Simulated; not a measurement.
## MgO (Fm-3m): Cu_i (void), q = +1

How does the lattice of MgO (Fm-3m) respond to Cu_i (void) at charge +1, and which states lie at the filling edge? The model is a cell of 54 host atoms with 1 Cu put in.

Main program and level: unnamed code; plane-wave PAW DFT, r2SCAN; relaxation and single points of a defect supercell at fixed charge in a uniform background.

### Step 1. The starting structure

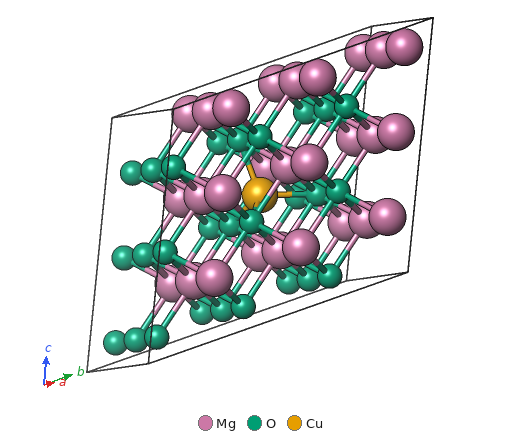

The starting structure, seen slightly off an axis (magnesium pink, oxygen teal, copper orange). Bonds to atoms that aren't drawn are left out.

The cell holds 55 atoms: 27 Mg, 27 O and 1 Cu. Cell: a = 8.925 Å, b = 8.925 Å, c = 8.925 Å, α = 60.0°, β = 60.0°, γ = 60.0°. It derives from MgO (space group Fm-3m). Nearest the centre at fractional (0.250, 0.250, 0.917): Cu55 at 0.00 Å, Mg25 at 1.82 Å, O2 at 1.82 Å, Mg19 at 1.82 Å, O24 at 1.82 Å, O12 at 1.82 Å, Mg7 at 1.82 Å, Mg29 at 1.82 Å. The cell carries charge +1.

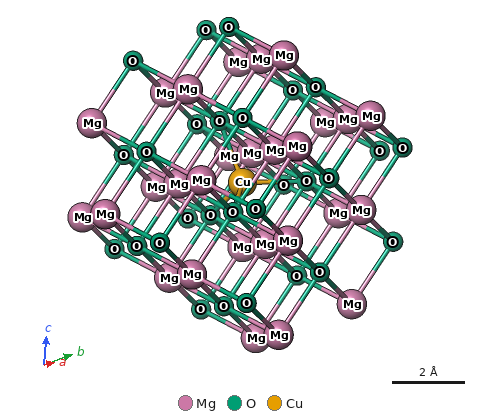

The atoms within 5 Å of the centre.

As a file:

```xyz
55
Lattice="0.0000 6.3112 6.3112 6.3112 0.0000 6.3112 6.3112 6.3112 0.0000" Properties=species:S:1:pos:R:3 pbc="T T T"
Mg    0.0000    0.0000    0.0000
O     2.1037    2.1037    2.1037
Mg    2.1037    2.1037    0.0000
O     4.2075    4.2075    2.1037
Mg    4.2075    4.2075    0.0000
O     6.3112    6.3112    2.1037
Mg    2.1037    0.0000    2.1037
O     4.2075    2.1037    4.2075
Mg    4.2075    2.1037    2.1037
O     6.3112    4.2075    4.2075
Mg    6.3112    4.2075    2.1037
O     8.4150    6.3112    4.2075
Mg    4.2075    0.0000    4.2075
O     6.3112    2.1037    6.3112
Mg    6.3112    2.1037    4.2075
O     8.4150    4.2075    6.3112
Mg    8.4150    4.2075    4.2075
O    10.5187    6.3112    6.3112
Mg    0.0000    2.1037    2.1037
O     2.1037    4.2075    4.2075
Mg    2.1037    4.2075    2.1037
O     4.2075    6.3112    4.2075
Mg    4.2075    6.3112    2.1037
O     6.3112    8.4150    4.2075
Mg    2.1037    2.1037    4.2075
O     4.2075    4.2075    6.3112
Mg    4.2075    4.2075    4.2075
O     6.3112    6.3112    6.3112
Mg    6.3112    6.3112    4.2075
O     8.4150    8.4150    6.3112
Mg    4.2075    2.1037    6.3112
O     6.3112    4.2075    8.4150
Mg    6.3112    4.2075    6.3112
O     8.4150    6.3112    8.4150
Mg    8.4150    6.3112    6.3112
O    10.5187    8.4150    8.4150
Mg    0.0000    4.2075    4.2075
O     2.1037    6.3112    6.3112
Mg    2.1037    6.3112    4.2075
O     4.2075    8.4150    6.3112
Mg    4.2075    8.4150    4.2075
O     6.3112   10.5187    6.3112
Mg    2.1037    4.2075    6.3112
O     4.2075    6.3112    8.4150
Mg    4.2075    6.3112    6.3112
O     6.3112    8.4150    8.4150
Mg    6.3112    8.4150    6.3112
O     8.4150   10.5187    8.4150
Mg    4.2075    4.2075    8.4150
O     6.3112    6.3112   10.5187
Mg    6.3112    6.3112    8.4150
O     8.4150    8.4150   10.5187
Mg    8.4150    8.4150    8.4150
O    10.5187   10.5187   10.5187
Cu    7.3631    7.3631    3.1556
```

Screening for the image-charge correction: ε∞ = 3.24, ε0 = 10.37, from a response run on this crystal (DFPT, PBEsol) at that run's own cell.

The cell's shortest repeat is 8.9 Å.

### Step 2. Geometry, r2SCAN

Each atom starts 0.05 Å or so off its site in a random direction: a symmetric start keeps its symmetry, and would miss off-centre moves and Jahn–Teller distortions. Forces are taken at one point at (¼, ¼, ¼). The cell holds 1 electron fewer than the neutral one, with a uniform background that keeps it neutral on the whole.

File qp1.relax/input.yaml:

```yaml
crystal:
  lattice:
    - [0.0, 2.10374764, 2.10374764]
    - [2.10374764, 0.0, 2.10374764]
    - [2.10374764, 2.10374764, 0.0]
  atoms:
    - { symbol: Mg, position: [0.0, 0.0, 0.0] }
    - { symbol: O, position: [0.5, 0.5, 0.5] }
  supercell: [3, 3, 3]
  defects: [{ interstitial: { symbol: Cu, position: [0.25, 0.25, 0.916667] } }]
total_charge: 1
basis:
  ecutwfc: 500
  xc_grid: 2
hamiltonian:
  xc: r2scan
  pseudopotentials: { kind: paw, paw: { folder: soft_1 } }
kpoints:
  mp_grid: { grid: [1, 1, 1], shift: [0.25, 0.25, 0.25] }
scf:
  occupations: { method: fixed }
  max_iter: 80
output:
  forces: true
  charged_corrections: { epsilon: 3.24, static_epsilon: 10.37 }
relax:
  f_tol: 0.02
  max_steps: 80
  random_displacement: { amplitude: 0.05, seed: 2641 }
checkpoint:
  write: "../qp1.relax.run"
  compress: false
  write_wavefunctions: true
  write_every: 100000
```

On the command line:

```bash
dft run input.yaml --threads 4 --pin off --max-ram 7536MiB --backend cpu --events-out ev --progress --plain --runs-dir out
```

Numbers of over 12 decimals in the logs are rounded to 6 here.

Output:

```text
[... repeated set-up lines and file paths are left out, and long positions are rounded to six places ...]
Engine: dft, x86_64-unknown-linux-gnu
Pseudopotentials: kind: paw
Pseudopotential: Mg, paw, valence charge 10, recommended cutoff 500 eV (meta_gga), soft_1/Mg.paw
Pseudopotential: O, paw, valence charge 6, recommended cutoff 500 eV (meta_gga), soft_1/O.paw
Pseudopotential: Cu, paw, valence charge 19, recommended cutoff 500 eV (meta_gga), soft_1/Cu.paw
Functional definition: r2SCAN
  parameter k0 = 0.174
  parameter k1 = 0.065
  parameter a1 = 4.9479
  exchange = r2scan_x(k0 = k0, k1 = k1, a1 = a1)
  correlation = r2scan_c
Crystal: 55 atoms, lattice volume = 502.776 Å³
Basis set: ecut = 500 eV, 12675 PW (Γ), exchange–correlation on 144×144×144 points (8 copies of the dense FFT grid, shifted against one another)
Bands: 280, of which v1, the nominal top of the filled ones, is band 225 counted from 1 (224 counted from 0)
Symmetry: 1 space group operations
k-points: 1
Non-local potential: Mg, projectors of the file, l = 0: 3, l = 1: 2, l = 2: 1
Non-local potential: O, projectors of the file, l = 0: 2, l = 1: 2, l = 2: 1
Non-local potential: Cu, projectors of the file, l = 0: 3, l = 1: 2, l = 2: 3, l = 3: 1
PAW form: soft (Blöchl's): semilocal exchange-correlation on the pseudo side does not see the compensation charge
PAW frozen core: Mg, regenerated for the run's functional (the file was generated under x = pbe(κ = 0.804, μ = 0.219515), c = pbe(β = 0.066725))
PAW frozen core: O, regenerated for the run's functional (the file was generated under x = pbe(κ = 0.804, μ = 0.219515), c = pbe(β = 0.066725))
PAW frozen core: Cu, regenerated for the run's functional (the file was generated under x = pbe(κ = 0.804, μ = 0.219515), c = pbe(β = 0.066725))
PAW one-centre angular grid: Mg, 302 points (default); XC on 224 Gauss nodes
PAW one-centre angular grid: O, 302 points (default); XC on 160 Gauss nodes
PAW one-centre angular grid: Cu, 590 points (default); XC on 160 Gauss nodes
Initial density: superposition of atomic densities (chi_scale 0.1, normalization cell, long waves kept (reshape's long-wave potential 0.26 eV rms))
Initial wavefunctions: pseudopotential atomic-orbital guess
Functional: x = r2scan, c = r2scan; τ floored in thin density (d = 2e-4 eV/Å³)
SCF iter   1: F=—  HF=-74072.597345 eV  |F-HF|=—  |Δ(HF+E_count)|=         —  Δρ=9.42e-2  dr2=2.65e1  dr2_τ=1.92e0  ethr=3.10e-3  ⟨swp⟩=5.0  Hψ=837  notcnv=0  defer=53
preconditioner: auto → Resta (q_TF=auto, 2.678 Å⁻¹)  ε∞=3.1  [insulator: Δε(μ)=4.712 eV  Ē_g=17.093 eV  n_scr=168 (ndim 8)  ℏωp=24.9 eV  f_vac=0.000  ε∞_Penn≈3.1]
SCF iter   2: F=—  HF=-74077.541291 eV  |F-HF|=—  |Δ(HF+E_count)|=    4.94e0  Δρ=4.30e-2  dr2=6.01e0  dr2_τ=3.39e-1  ethr=3.10e-3  ⟨swp⟩=3.0  Hψ=535  notcnv=0  defer=50
SCF iter   3: F=—  HF=-74080.971789 eV  |F-HF|=—  |Δ(HF+E_count)|=    3.43e0  Δρ=2.54e-2  dr2=2.11e0  dr2_τ=1.69e-1  ethr=1.33e-3  ⟨swp⟩=3.0  Hψ=535  notcnv=0  defer=50
SCF iter   4: F=—  HF=-74081.038182 eV  |F-HF|=—  |Δ(HF+E_count)|=   6.64e-2  Δρ=8.57e-3  dr2=1.90e-1  dr2_τ=1.32e-2  ethr=4.68e-4  ⟨swp⟩=3.0  Hψ=468  notcnv=0  defer=53
SCF iter   5: F=—  HF=-74081.188576 eV  |F-HF|=—  |Δ(HF+E_count)|=   1.50e-1  Δρ=2.04e-3  dr2=1.74e-2  dr2_τ=2.06e-3  ethr=4.21e-5  ⟨swp⟩=2.0  Hψ=527  notcnv=0  defer=53
SCF iter   6: F=—  HF=-74081.184296 eV  |F-HF|=—  |Δ(HF+E_count)|=   4.28e-3  Δρ=1.58e-3  dr2=7.54e-3  dr2_τ=1.17e-3  ethr=3.88e-6  ⟨swp⟩=2.0  Hψ=461  notcnv=0  defer=53
SCF iter   7: F=—  HF=-74081.183575 eV  |F-HF|=—  |Δ(HF+E_count)|=   7.21e-4  Δρ=2.21e-4  dr2=9.45e-5  dr2_τ=1.74e-5  ethr=1.68e-6  ⟨swp⟩=2.0  Hψ=349  notcnv=0  defer=53
SCF iter   8: F=—  HF=-74081.183932 eV  |F-HF|=—  |Δ(HF+E_count)|=   3.58e-4  Δρ=1.02e-4  dr2=3.15e-5  dr2_τ=3.12e-6  ethr=2.10e-8  ⟨swp⟩=3.0  Hψ=540  notcnv=0  defer=53
SCF iter   9: F=—  HF=-74081.183938 eV  |F-HF|=—  |Δ(HF+E_count)|=   5.52e-6  Δρ=4.34e-5  dr2=5.76e-6  dr2_τ=9.66e-7  ethr=2.22e-9  ⟨swp⟩=2.0  Hψ=856  notcnv=0
SCF iter  10: F=-74081.183939 eV  HF=-74081.183939 eV  |F-HF|=4.47e-7  |Δ(HF+E_count)|=   9.75e-7  Δρ=1.18e-5  dr2=2.87e-7  dr2_τ=4.06e-8  ethr=1.28e-9  ⟨swp⟩=3.0  Hψ=734  notcnv=0
SCF 1 converged in 10 iterations: F = -74081.183939 eV  dr2 = 2.87e-7
  greatest PAW one-centre occupation: 1.002 electrons in one spin orbital (limit 2), on the Cu atom at site 54 (counted from 0), in its partial waves of l = 0
relax step   1: F+E_penalty+E_count = -74081.18393914 eV  Δ(F+E_penalty+E_count) = +0.000e0 eV  max|allowed force component| = 7.398e0 eV/Å  Δτ_max = 0.0000 Å  (10 SCF iters, dr2 threshold 1.00e-5 eV, accepted)
[... the SCF cycles and remarks between the steps are left out from here to the last step ...]
relax step   2: F+E_penalty+E_count = -74086.01366778 eV  Δ(F+E_penalty+E_count) = -4.830e0 eV  max|allowed force component| = 3.635e0 eV/Å  Δτ_max = 0.1506 Å  (7 SCF iters, dr2 threshold 1.00e-4 eV, accepted)
relax step   3: F+E_penalty+E_count = -74088.44378922 eV  Δ(F+E_penalty+E_count) = -2.430e0 eV  max|allowed force component| = 3.089e-1 eV/Å  Δτ_max = 0.2000 Å  (7 SCF iters, dr2 threshold 1.00e-4 eV, accepted)
relax step   4: F+E_penalty+E_count = -74088.44701533 eV  Δ(F+E_penalty+E_count) = -3.226e-3 eV  max|allowed force component| = 3.135e-1 eV/Å  Δτ_max = 0.0331 Å  (6 SCF iters, dr2 threshold 5.96e-6 eV, accepted)
relax step   5: F+E_penalty+E_count = -74088.46796247 eV  Δ(F+E_penalty+E_count) = -2.095e-2 eV  max|allowed force component| = 7.167e-2 eV/Å  Δτ_max = 0.0241 Å  (6 SCF iters, dr2 threshold 6.14e-6 eV, accepted)
relax step   6: F+E_penalty+E_count = -74088.46916787 eV  Δ(F+E_penalty+E_count) = -1.205e-3 eV  max|allowed force component| = 4.085e-2 eV/Å  Δτ_max = 0.0043 Å  (7 SCF iters, accepted)
relax step   7: F+E_penalty+E_count = -74088.46974305 eV  Δ(F+E_penalty+E_count) = -5.752e-4 eV  max|allowed force component| = 3.983e-2 eV/Å  Δτ_max = 0.0259 Å  (7 SCF iters, accepted)
relax step   8: F+E_penalty+E_count = -74088.47026542 eV  Δ(F+E_penalty+E_count) = -5.224e-4 eV  max|allowed force component| = 3.575e-2 eV/Å  Δτ_max = 0.0182 Å  (7 SCF iters, dr2 threshold 5.15e-7 eV, accepted)
relax step   9: F+E_penalty+E_count = -74088.45435991 eV  Δ(F+E_penalty+E_count) = +1.591e-2 eV  max|allowed force component| = 2.482e-1 eV/Å  Δτ_max = 0.0199 Å  (7 SCF iters, dr2 threshold 1.03e-6 eV, rejected (line search))
SCF iter   1: F=—  HF=-74088.463041 eV  |F-HF|=—  |Δ(HF+E_count)|=         —  Δρ=1.63e-3  dr2=6.61e-3  dr2_τ=1.79e-2  ethr=1.52e-5  ⟨swp⟩=5.0  Hψ=614  notcnv=0  defer=53
SCF iter   2: F=—  HF=-74088.468990 eV  |F-HF|=—  |Δ(HF+E_count)|=   5.95e-3  Δρ=8.96e-4  dr2=1.83e-3  dr2_τ=1.57e-4  ethr=1.47e-6  ⟨swp⟩=2.0  Hψ=527  notcnv=0  defer=53
SCF iter   3: F=—  HF=-74088.470056 eV  |F-HF|=—  |Δ(HF+E_count)|=   1.07e-3  Δρ=2.45e-4  dr2=1.85e-4  dr2_τ=1.63e-5  ethr=4.08e-7  ⟨swp⟩=2.0  Hψ=461  notcnv=0  defer=53
SCF iter   4: F=—  HF=-74088.470048 eV  |F-HF|=—  |Δ(HF+E_count)|=   7.34e-6  Δρ=1.72e-4  dr2=8.10e-5  dr2_τ=2.76e-6  ethr=4.12e-8  ⟨swp⟩=3.0  Hψ=464  notcnv=0  defer=49
SCF iter   5: F=—  HF=-74088.470624 eV  |F-HF|=—  |Δ(HF+E_count)|=   5.75e-4  Δρ=4.60e-5  dr2=5.48e-6  dr2_τ=3.11e-7  ethr=1.80e-8  ⟨swp⟩=3.0  Hψ=464  notcnv=0  defer=46
SCF iter   6: F=—  HF=-74088.470627 eV  |F-HF|=—  |Δ(HF+E_count)|=   2.99e-6  Δρ=2.12e-5  dr2=1.31e-6  dr2_τ=1.33e-7  ethr=1.22e-9  ⟨swp⟩=2.0  Hψ=459  notcnv=0  defer=46
SCF iter   7: F=-74088.470627 eV  HF=-74088.470627 eV  |F-HF|=1.54e-8  |Δ(HF+E_count)|=   1.95e-7  Δρ=3.07e-6  dr2=3.49e-8  dr2_τ=5.79e-9  ethr=2.22e-11  ⟨swp⟩=3.0  Hψ=971  notcnv=0
SCF 10 converged in 7 iterations: F = -74088.470627 eV  dr2 = 3.49e-8
relax step  10: F+E_penalty+E_count = -74088.47062681 eV  Δ(F+E_penalty+E_count) = -3.614e-4 eV  max|allowed force component| = 1.020e-2 eV/Å  Δτ_max = 0.0096 Å  (7 SCF iters, accepted)
NSCF: frozen V_eff on 1 k-points
the band table was solved once a step of the walk had ended and its energy, with any forces and stress, was formed, with the checks that follow a solve (1119 applications of the Hamiltonian). They found nothing against the state; [...]
iter 1 solved again at ethr=7.73e-12 eV; its pass at ethr=3.10e-3 eV (dr2=3.48e-8 eV) is discarded
SCF iter   1: F=—  HF=-74088.470627 eV  |F-HF|=—  |Δ(HF+E_count)|=         —  Δρ=3.07e-6  dr2=3.49e-8  dr2_τ=5.80e-9  ethr=7.73e-12  ⟨swp⟩=1.0  Hψ=777  notcnv=0
SCF iter   2: F=-74088.470627 eV  HF=-74088.470627 eV  |F-HF|=7.57e-9  |Δ(HF+E_count)|=   1.63e-8  Δρ=1.64e-6  dr2=1.09e-8  dr2_τ=8.61e-10  ethr=7.73e-12  ⟨swp⟩=3.0  Hψ=729  notcnv=0
SCF 11 converged in 2 iterations: F = -74088.470627 eV  dr2 = 1.09e-8
NSCF: frozen V_eff on 1 k-points
the band table was solved once a step of the walk had ended and its energy, with any forces and stress, was formed, with the checks that follow a solve (808 applications of the Hamiltonian). They found nothing against the state; [...]
SCF converged after 2 iterations
Free energy (F): -74088.470627 eV
Harris-Foulkes:  -74088.470627 eV  (|F-HF|=7.57e-9)
Internal energy: -74088.470627 eV  (E = F + TS)
E sigma→0 (E₀):  -74088.470627 eV
Fermi energy:    9.418113 eV
--- Per-component energies (eV) ---
  E_band       = -8751.421281
  E_kinetic    = 6873.165633
  E_local      = -51596.476321  (includes V_loc(G=0)·N_el)
  E_nonlocal   = 7578.084440
  E_hartree    = 17828.267992
  E_xc         = -2723.835033
  E_vxc        = -3924.331535  (∫ρ·V_xc dr)
  E_paw        = -14511.229411  (= ΣΔE_a)
  E_vpaw       = -3588.586193  (= ΣTr[D̂ρ^β])
  E_aug_tail   = 0.008010  (compensation charges beyond the density's cutoff)
  E_vtau       = 250.181270  (kinetic-family band-sum trace: ∫τ·v_τ [+ j·A + Jᵃ·Aᵃ] dr)
  E_ewald      = -37534.584802
  E_core_change = -1.871135  (= ΣΔE_core)
  E_smearing   = -0.000000  (= −TS)
  E_closure    = 0.000000  (closes the sum)
  E_deformation_potential = 18.861434  (in the stress; not in F)
  Σ components = -74088.470627   (vs F -74088.470627, Δ=0.00e0)
--- Forces (eV/Å), atoms counted from 1 ---
  atom   1  Mg    -0.00259691    -0.00451694     0.00077096
  atom   2  O      0.00335353    -0.00107047    -0.00258357
  [... 3 atoms left out ...]
  atom   6  O     -0.00097473     0.00078747    -0.00084199
  atom   7  Mg     0.00392168    -0.00166465    -0.00474022
  atom   8  O     -0.00943739     0.00608529     0.00688658
  [... 3 atoms left out ...]
  atom  12  O      0.00413134    -0.00879005     0.00439459
  [... 6 atoms left out ...]
  atom  19  Mg    -0.00105769     0.00069408     0.00040349
  [... 4 atoms left out ...]
  atom  24  O     -0.00478475     0.00248883     0.00269300
  atom  25  Mg    -0.00389701     0.00226620    -0.00511319
  [... 3 atoms left out ...]
  atom  29  Mg    -0.00277600    -0.00246832     0.00266038
  [... 25 atoms left out ...]
  atom  55  Cu    -0.00076251    -0.00705049    -0.00334615
  max |Σ_I F_I| component: 1.51e-2 eV/Å
--- Charged-cell corrections in eV (Makov–Payne, q = +1.000 e, ε = 10.370) ---
  F (periodic)     = -74088.470627  (uncorrected; the corrections below are reported, never added to it)
  E_corr1          = +0.252188  (monopole, q²α_M/2εL)
  F Makov-Payne    = -74088.218439  (F + E_corr1; no measured alignment; for a localised charge, not one spread in a band: unchecked)
  no potential alignment in this run, which stands beside a crystal: run the host's input off dft write-host-input, and read the two finished runs by dft place-levels (neither reads a slab, a wire or a sheet, whose cell leaves a vacuum)
--- Band table (eV) ---
  k-point 0: bands = ["-105.1958", "-67.0846", "-67.0840", "-67.0837", [... 272 left out ...] "21.6728", "21.7573", "21.7597", "21.8802"]
--- Relaxed structure (10 steps of the walk, 9 accepted, 0 SCFs on fresh bases) ---
  F+E_penalty+E_count = -74088.47062681 eV   max|allowed force component| = 1.020e-2 eV/Å
  atoms:
    - { symbol: Mg, position: [-0.000788, -0.001434, 5.134847483405022e-5] }
    - { symbol: O, position: [0.162770, 0.162172, 0.182589] }
    [... 3 atoms left out ...]
    - { symbol: O, position: [0.160508, 0.160196, 0.827120] }
    - { symbol: Mg, position: [-0.046028, 0.349247, 0.016208] }
    - { symbol: O, position: [0.166586, 0.502032, 0.169191] }
    [... 3 atoms left out ...]
    - { symbol: O, position: [0.163015, 0.514802, 0.829516] }
    [... 6 atoms left out ...]
    - { symbol: Mg, position: [0.350106, -0.047749, 0.016741] }
    [... 4 atoms left out ...]
    - { symbol: O, position: [0.516261, 0.162214, 0.829205] }
    - { symbol: Mg, position: [0.347966, 0.347588, 0.014453] }
    [... 3 atoms left out ...]
    - { symbol: Mg, position: [0.349805, 0.349373, 0.620202] }
    [... 25 atoms left out ...]
    - { symbol: Cu, position: [0.249300, 0.247051, 0.915408] }
```

The job ended after 1.9 min (4 threads of Intel Xeon 6975P-C (Granite Rapids), shared host; peak memory 1.6 GiB).

Step by step:

```csv
step,energy less that of the first step (eV),largest force component (eV/Å)
1,0.0000,7.3983
2,-4.8297,3.6352
3,-7.2599,0.3089
4,-7.2631,0.3135
5,-7.2840,0.0717
6,-7.2852,0.0408
7,-7.2858,0.0398
8,-7.2863,0.0357
9,-7.2704,0.2482
10,-7.2867,0.0102
```

Relaxation step 9 was tried and not accepted.

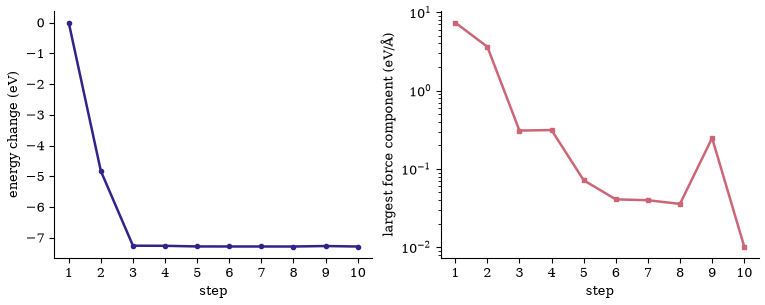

Energy and largest force along the relaxation.

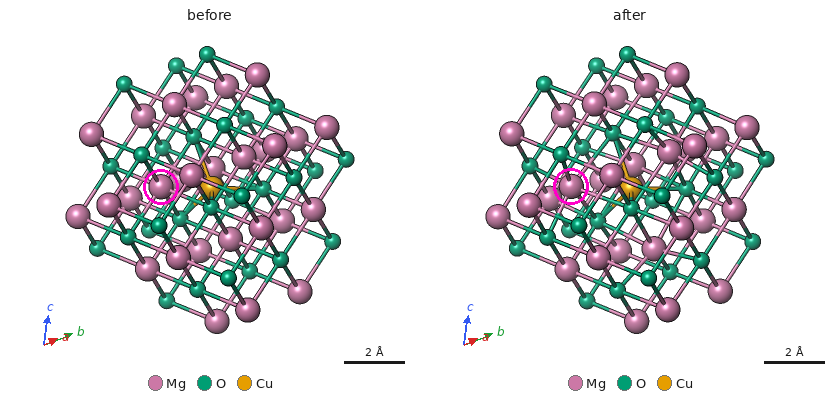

Before and after: the atoms that start within 5 Å of the centre. Mg19, which moves most, is ringed if it is among them.

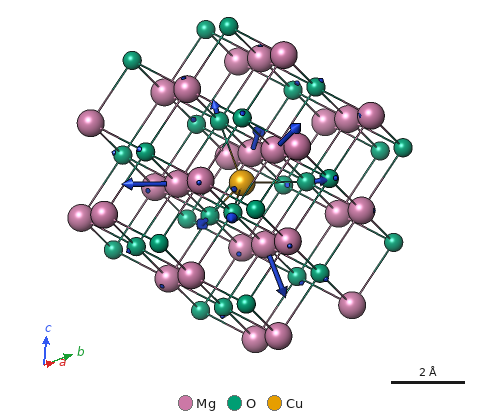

Displacements in the relaxation from the typed sites near the centre, exaggerated, the mean shift taken out; the longest in the cell stands for 0.35 Å.

The atoms that moved most (Å, from the sites as typed, ahead of the random displacement, the mean shift of all atoms taken out):

```csv
atom,dx,dy,dz,length
Mg19,-0.197,0.205,-0.198,0.347
Mg29,-0.194,-0.195,0.202,0.342
Mg7,0.201,-0.194,-0.193,0.340
Mg25,0.180,0.177,0.180,0.310
O6,-0.082,-0.084,-0.082,0.143
O24,-0.056,0.071,0.072,0.115
O2,0.071,0.070,-0.056,0.114
O12,0.068,-0.053,0.068,0.110
```

The largest force component ends at 0.0102 eV/Å, within the tolerance of 0.02 eV/Å. The energy fell by 7.29 eV, counted from the randomly displaced start.

Neighbours of Cu55 at the end:

```csv
atom,distance (Å)
O6,1.923
O24,1.946
O2,1.948
O12,1.952
Mg19,2.149
Mg29,2.152
Mg7,2.153
Mg25,2.174
```

[end of part 1 of 2]

[Logs are printed without paths, hosts, clocks, repeated set-up lines and the standing remarks that a program may print on its own settings, such as how far it seeks lower states.]

[Hosts, paths, dates, database ids (printed as entryN), source tags and the programs' standing remarks are cut or masked in the printed files.]

[A defect's name tells the site on which it was built; relaxed atoms can leave that site.]

[For some hosts the program warned that the k-mesh of the response run may be too coarse for force constants and the static dielectric constant; such warnings are not shown here.]
